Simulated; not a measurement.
# BP: electronic free energy of the static lattice less the lowest against volume, fitted and tested on a withheld row

System: BP, 1 B and 1 P in the cell, space group F-43m. From the study “BP: band edges against volume”.

Method: DFT LDA, scalar-relativistic, plane waves, PAW. Settings shared by all rows: cutoff 420 eV, 10×10×10 k-mesh, Gaussian occupations, smearing width 0.01 eV, band mesh 18×18×18. A parabola through the 4 points from -13.3 to 5.6 GPa with the conduction minimum at Γ–X gives a gap of 1.14 eV and a slope of -7 meV/GPa at zero pressure. Semilocal functionals usually give gaps that are too small, and light masses that are too light along with them. Without spin–orbit coupling the valence top is threefold; the coupling would split off one band and change the heavy-hole masses.

Each row is one run; the cell is scaled evenly and the fractional positions agree within 0.0002.

The table, with one value held back (times on 4 threads of Arm Neoverse V2, shared host):

| volume (Å³/atom) | electronic free energy of the static lattice less the lowest (meV/atom) | time |
| --- | --- | --- |
| 10.513 | 35.24 | 1.2 s |
| 10.981 | 5.78 | 1.2 s |
| 11.331 | 0.00 | 1.2 s |
| 12.032 | ? | 1.3 s |
| 12.383 | 47.46 | 1.3 s |

What electronic free energy of the static lattice less the lowest should the row at volume = 12.032 Å³/atom hold? Fit a suitable law to the other rows.

**Law.** Energy against volume follows the Birch–Murnaghan form, which is a polynomial in the Eulerian strain: second order (which fixes B′ at 4), a parabola in t = (V/11.331)^(−2/3) − 1. In symbols, E = c0 + c1 t + c2 t², with electronic free energy of the static lattice less the lowest in meV/atom.

**Fit.** Least squares on 4 rows gives c0 = 0.043368, c1 = -25.2796 and c2 = 13914.7.

```
volume (Å³/atom)          t  computed     fit  computed − fit
          10.513   0.051222     35.24  35.256          -0.016
          10.981   0.021138      5.78   5.726           0.054
          11.331          0      0.00   0.043          -0.043
          12.383  -0.057471     47.46  47.455           0.005
```

The slope vanishes at t = 9.08e-4, so the minimum lies at V = 11.331 × (1 + t)^(−3/2) = 11.32 Å³/atom. There B = V d²E/dV² = (4/9)(1 + t)² (d²E/dt²) / V = 175 GPa.

**Prediction.** At volume = 12.032 Å³/atom, t = -0.039228, so the law predicts 22.448 meV/atom. The computed value is 22.35 meV/atom, 0.098 below the prediction. The row lies between fitted rows, so this is an interpolation.

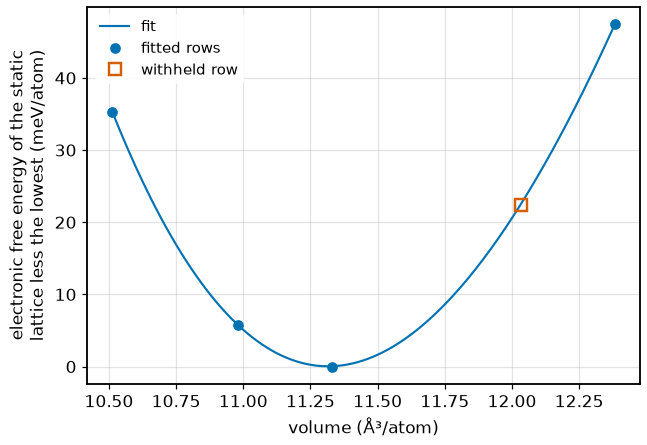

The rows, the fitted law and the withheld row.

[Launcher and loader lines and one remark on files are left out of these logs.]

[Logs are printed without paths, hosts, clocks, repeated set-up lines and the standing remarks that a program may print on its own settings, such as how far it seeks lower states.]

[Hosts, paths, dates, database ids (printed as entryN), source tags and the programs' standing remarks are cut or masked in the printed files.]
